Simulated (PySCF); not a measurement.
**SiO (SMILES O=[Si]): NEVPT2(2,2)/STO-3G**

Aim: the energy change on altering one bond length of SiO at NEVPT2(2,2)/STO-3G, from 2 runs. 

Program for the calculation: PySCF 2.14.0.

32 further runs of the same task are left out: 14 that didn't finish, 18 set aside as unsound or not needed.

**What is known from experiment.**

The adiabatic ionisation energy of gaseous SiO is estimated as $11.59 \pm 0.01$ eV from 1+1 REMPI of a laser-ablated plume in a Paul trap, allowing for a lowering of the threshold by the trap field of at most about 17 meV [1]. An earlier photoelectron value, quoted in the same work, is $11.61 \pm 0.01$ eV [1]. The two agree within their uncertainties, though the photoelectron value is reported to disagree with an earlier fit to a Rydberg series [1].

The $A\,^1\Pi \leftarrow X\,^1\Sigma^+$ absorption of SiO in solid neon is a vibrational progression that starts at about 235 nm at 6 K [2] and extends to shorter wavelengths. A very weak progression from laser-vaporised $\mathrm{Mg_2SiO_4}$, also in neon, originates at 234 nm at 6.3 K [3]. In the gas, REMPI places the (5,0) band at 213.977 nm and the (6,0) band at 210.47 nm [1]. These are origins and single vibronic bands, not vertical excitation energies.

The Si–O stretching fundamental in solid neon lies at 1228 $\mathrm{cm^{-1}}$ at 6.3 K [3]; a second study, at 6.5 K, finds 1228.5 $\mathrm{cm^{-1}}$ in one experiment and 1228.0 $\mathrm{cm^{-1}}$ in the others [4]. Anharmonicity puts the harmonic wavenumber of the free molecule roughly 12 $\mathrm{cm^{-1}}$ above its fundamental.

Sources

[1] "IP determination and 1+1 REMPI spectrum of SiO at 210-220 nm with implications for SiO$^{+}$ ion trap loading" (2017, arXiv:1710.08905)
[2] "Formation of silicon oxide grains at low temperature" (2013, arXiv:1312.5517)
[3] "Cold condensation of dust in the ISM" (2015, arXiv:1502.00388)
[4] "Separate silicate and carbonaceous solids formed from mixed atomic and molecular species diffusing in neon ice" (2020, arXiv:2002.10728)

The runs below aren't set against these values.

## 1. Starting point

The species is SiO (2 atoms), meant as a singlet with charge 0. As SMILES, `O=[Si]`. The shape is that of a PBE0-D4/def2-TZVP optimisation.

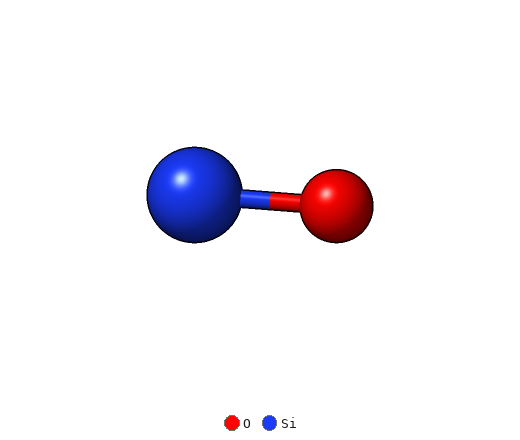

The structure, seen from a chosen angle (oxygen red, silicon blue).

## 2. The energy at NEVPT2(2,2)/STO-3G

The input, calc.py:

```python
import numpy
from pyscf import gto, scf, mp, mcscf, mrpt

system = gto.Mole()
system.atom = 'O -0.640700 0.231500 -0.324000; Si 0.640700 -0.231500 0.324000'
system.basis = 'sto-3g'
system.max_memory = 1860
system.verbose = 4
system.build()

myscf = scf.RHF(system)
myscf.conv_tol = 1e-10
myscf.kernel()
if not myscf.converged:
    myscf = myscf.newton().run(myscf.mo_coeff, myscf.mo_occ)

pt = mp.MP2(scf.addons.convert_to_uhf(myscf)).run()
noons, natorbs = mcscf.addons.make_natural_orbitals(pt)
print('natural occupations', numpy.round(noons[:40], 4))
cas = mcscf.CASSCF(myscf, 2, 2)
cas.fix_spin_(ss=0.0)
cas.natorb = True
cas.kernel(natorbs)
e_pt2 = mrpt.NEVPT(cas).kernel()
etot = cas.e_tot + e_pt2
print(f'total energy: {etot:.8f} hartree')
```

The run is started by

```bash
OMP_NUM_THREADS=1 python calc.py
```

The log of the run:

```text
PySCF version 2.14.0

[INPUT] num. atoms = 2
[INPUT] num. electrons = 22
[INPUT] charge = 0
[INPUT] spin (= nelec alpha-beta = 2S) = 0
[INPUT] symmetry False subgroup None
[INPUT] Mole.unit = angstrom
[INPUT] Symbol           X                Y                Z      unit          X                Y                Z       unit  Magmom
[INPUT]  1 O     -0.640700000000   0.231500000000  -0.324000000000 AA   -1.210747528009   0.437471597837  -0.612271264359 Bohr   0.0
[INPUT]  2 Si     0.640700000000  -0.231500000000   0.324000000000 AA    1.210747528009  -0.437471597837   0.612271264359 Bohr   0.0

nuclear repulsion = 39.2833323697854
number of shells = 8
number of NR pGTOs = 42
number of NR cGTOs = 14
basis = sto-3g
ecp = {}

******** <class 'pyscf.scf.hf.RHF'> ********
method = RHF
initial guess = minao
damping factor = 0
level_shift factor = 0
DIIS = <class 'pyscf.scf.diis.CDIIS'>
diis_start_cycle = 1
diis_space = 8
diis_damp = 0
SCF conv_tol = 1e-10
SCF conv_tol_grad = None
SCF max_cycles = 50
direct_scf = True
direct_scf_tol = 1e-13
Set gradient conv threshold to 1e-05
Initial guess from minao.
init E= -359.071156991951
  HOMO = -0.291045942448781  LUMO = 0.114558994769462  gap/eV = 11.03707
cycle= 1 E= -359.184734737854  delta_E= -0.114  |g|= 0.66  |ddm|=    2
  HOMO = -0.0846413702561566  LUMO = 0.324707341164171  gap/eV = 11.13895
cycle= 2 E= -358.950241335564  delta_E= 0.234  |g|= 1.27  |ddm|= 2.25
  HOMO = -0.26013559134829  LUMO = 0.282075654108768  gap/eV = 14.75432
cycle= 3 E= -359.39673778797  delta_E= -0.446  |g|= 0.0736  |ddm|= 1.18
  HOMO = -0.282514508678162  LUMO = 0.294633709972995  gap/eV = 15.70500
cycle= 4 E= -359.398453912742  delta_E= -0.00172  |g|= 0.00276  |ddm|= 0.0865
  HOMO = -0.28188211503165  LUMO = 0.292986885025929  gap/eV = 15.64298
cycle= 5 E= -359.398457992435  delta_E= -4.08e-06  |g|= 0.000411  |ddm|= 0.00651
  HOMO = -0.281901979750919  LUMO = 0.293032566297079  gap/eV = 15.64477
cycle= 6 E= -359.398458126728  delta_E= -1.34e-07  |g|= 0.000357  |ddm|= 0.00124
  HOMO = -0.281977319024192  LUMO = 0.293058723632772  gap/eV = 15.64753
cycle= 7 E= -359.398458182566  delta_E= -5.58e-08  |g|= 6.1e-05  |ddm|= 0.000799
  HOMO = -0.281988666310783  LUMO = 0.29306593279327  gap/eV = 15.64803
cycle= 8 E= -359.398458184005  delta_E= -1.44e-09  |g|= 1.18e-05  |ddm|= 0.000119
  HOMO = -0.28199116970957  LUMO = 0.293067596543597  gap/eV = 15.64815
cycle= 9 E= -359.398458184056  delta_E= -5.13e-11  |g|= 1.29e-07  |ddm|= 2.45e-05
  HOMO = -0.281991135889795  LUMO = 0.29306757508175  gap/eV = 15.64814
Extra cycle  E= -359.398458184056  delta_E= -1.71e-13  |g|= 1.14e-07  |ddm|= 2.92e-07
converged SCF energy = -359.398458184056

******** <class 'pyscf.mp.ump2.UMP2'> ********
nocc = (np.int64(11), np.int64(11)), nmo = (14, 14)
E(UMP2) = -359.543700251162  E_corr = -0.145242067105951
E(SCS-UMP2) = -359.538117018433  E_corr = -0.139658834376491
E_corr(same-spin) = -0.0399595917122878
E_corr(oppo-spin) = -0.105282475393663
natural occupations [2.     2.     2.     1.9999 1.9998 1.9998 1.9984 1.9883 1.9621 1.9239
 1.9239 0.0828 0.0828 0.0383]

******** <class 'pyscf.mcscf.mc1step.CASSCF'> ********
CAS (1e+1e, 2o), ncore = 10, nvir = 2
max_cycle_macro = 50
max_cycle_micro = 4
conv_tol = 1e-07
conv_tol_grad = None
orbital rotation max_stepsize = 0.02
orbital rotation threshold for CI restart = 0.01
augmented hessian ah_max_cycle = 30
augmented hessian ah_conv_tol = 1e-12
augmented hessian ah_linear dependence = 1e-14
augmented hessian ah_level shift = 1e-08
augmented hessian ah_start_tol = 2.5
augmented hessian ah_start_cycle = 3
augmented hessian ah_grad_trust_region = 3
kf_trust_region = 3
kf_interval = 4
ci_response_space = 4
ci_grad_trust_region = 3
with_dep4 0
natorb = True
canonicalization = True
sorting_mo_energy = False
ao2mo_level = 2
internal_rotation = False
******** <class 'pyscf.fci.addons.SpinPenaltyFCISolver'> ********
max. cycles = 50
conv_tol = 1e-08
davidson only = True
linear dependence = 1e-12
level shift = 0.001
max iter space = 12
nroots = 1
pspace_size = 400
spin = None
CASCI E = -359.398886675190  S^2 = 0.0000000
Set conv_tol_grad to 0.000316228
macro iter   1 ( 21 JK    4 micro), CASSCF E = -359.406496326863  dE = -7.60965167e-03  S^2 = 0.0000000
               |grad[o]|=0.00194  |grad[c]|=0.0529  |ddm|=0.0299  |maxRot[o]|=0.315
macro iter   2 ( 21 JK    4 micro), CASSCF E = -359.426127689367  dE = -1.96313625e-02  S^2 = 0.0000000
               |grad[o]|=0.0402  |grad[c]|=0.0565  |ddm|=0.0604  |maxRot[o]|=0.313
macro iter   3 ( 21 JK    4 micro), CASSCF E = -359.433728075479  dE = -7.60038611e-03  S^2 = 0.0000000
               |grad[o]|=0.0745  |grad[c]|=0.0177  |ddm|=0.0726  |maxRot[o]|=0.191
macro iter   4 ( 21 JK    4 micro), CASSCF E = -359.435130583921  dE = -1.40250844e-03  S^2 = 0.0000000
               |grad[o]|=0.0501  |grad[c]|=0.00344  |ddm|=0.0256  |maxRot[o]|=0.0252
macro iter   5 ( 10 JK    4 micro), CASSCF E = -359.436335884628  dE = -1.20530071e-03  S^2 = 0.0000000
               |grad[o]|=0.0352  |grad[c]|=0.00356  |ddm|=0.062  |maxRot[o]|=0.0416
macro iter   6 ( 11 JK    4 micro), CASSCF E = -359.436341816069  dE = -5.93144040e-06  S^2 = 0.0000000
               |grad[o]|=0.00262  |grad[c]|=0.000222  |ddm|=0.00359  |maxRot[o]|=0.00368
macro iter   7 (  9 JK    3 micro), CASSCF E = -359.436341970549  dE = -1.54480176e-07  S^2 = 0.0000000
               |grad[o]|=0.000469  |grad[c]|=0.00177  |ddm|=0.00443  |maxRot[o]|= 0.05
macro iter   8 (  7 JK    2 micro), CASSCF E = -359.436341993195  dE = -2.26464749e-08  S^2 = 0.0000000
               |grad[o]|=0.00037  |grad[c]|=0.00336  |ddm|=0.00914  |maxRot[o]|=0.0699
macro iter   9 ( 11 JK    2 micro), CASSCF E = -359.436341995034  dE = -1.83831617e-09  S^2 = 0.0000000
               |grad[o]|=0.000197  |grad[c]|=0.000313  |ddm|=5.74e-06  |maxRot[o]|=6.62e-06
1-step CASSCF converged in   9 macro (132 JK  31 micro) steps
CASSCF canonicalization
Natural occ [1.85949284 0.14050716]
Natural orbital (expansion on meta-Lowdin AOs) in CAS space
               #1        #2
0 O 1s           0.00000   0.00000
0 O 2s           0.00001   0.00000
0 O 2px          0.27350   0.21707
0 O 2py          0.73376   0.58244
0 O 2pz         -0.01651  -0.01310
1 Si 1s         -0.00000  -0.00000
1 Si 2s         -0.00000  -0.00000
1 Si 3s          0.00000   0.00001
1 Si 2px        -0.00477   0.00536
1 Si 2py        -0.01281   0.01439
1 Si 2pz         0.00028  -0.00032
1 Si 3px         0.21701  -0.27344
1 Si 3py         0.58230  -0.73362
1 Si 3pz        -0.01309   0.01650
<CAS-nat-orb|mo-hf>  11     10       0.96089451
<CAS-nat-orb|mo-hf>  12     13      -0.95549113
CASSCF energy = -359.436341995034
CASCI E = -359.436341995034  E(CI) = -1.16854747743201  S^2 = 0.0000000

******** <class 'pyscf.mrpt.nevpt2.NEVPT'> ********
NEVPT2 (1e+1e, 2o), ncore = 10, nvir = 2
root = 0
Natural occ [1.85949284 0.14050716]
Natural orbital (expansion on meta-Lowdin AOs) in CAS space
               #1        #2
0 O 1s           0.00000   0.00000
0 O 2s           0.00001   0.00000
0 O 2px          0.27350   0.21707
0 O 2py          0.73376   0.58244
0 O 2pz         -0.01651  -0.01310
1 Si 1s         -0.00000  -0.00000
1 Si 2s         -0.00000  -0.00000
1 Si 3s          0.00000   0.00001
1 Si 2px        -0.00477   0.00536
1 Si 2py        -0.01281   0.01439
1 Si 2pz         0.00028  -0.00032
1 Si 3px         0.21701  -0.27344
1 Si 3py         0.58230  -0.73362
1 Si 3pz        -0.01309   0.01650
<CAS-nat-orb|mo-hf>  11     10       0.96089451
<CAS-nat-orb|mo-hf>  12     13      -0.95549113
Sr    (-1)',   E = -0.00000000014304
Si    (+1)',   E = -0.00000000028410
Sijrs (0)  ,   E = -0.04038351559203
Sijr  (+1) ,   E = -0.00084978454498
Srsi  (-1) ,   E = -0.00000425105682
Srs   (-2) ,   E = -0.00013616180967
Sij   (+2) ,   E = -0.00215358594090
Sir   (0)' ,   E = -0.04135706431933
Nevpt2 Energy = -0.084884363690862
total energy: -359.52122636 hartree
```

It took 1.1 s on 1 thread of Arm Neoverse V1, shared host; peak memory 0.12 GiB.

(Continued in part 2 of 2.)
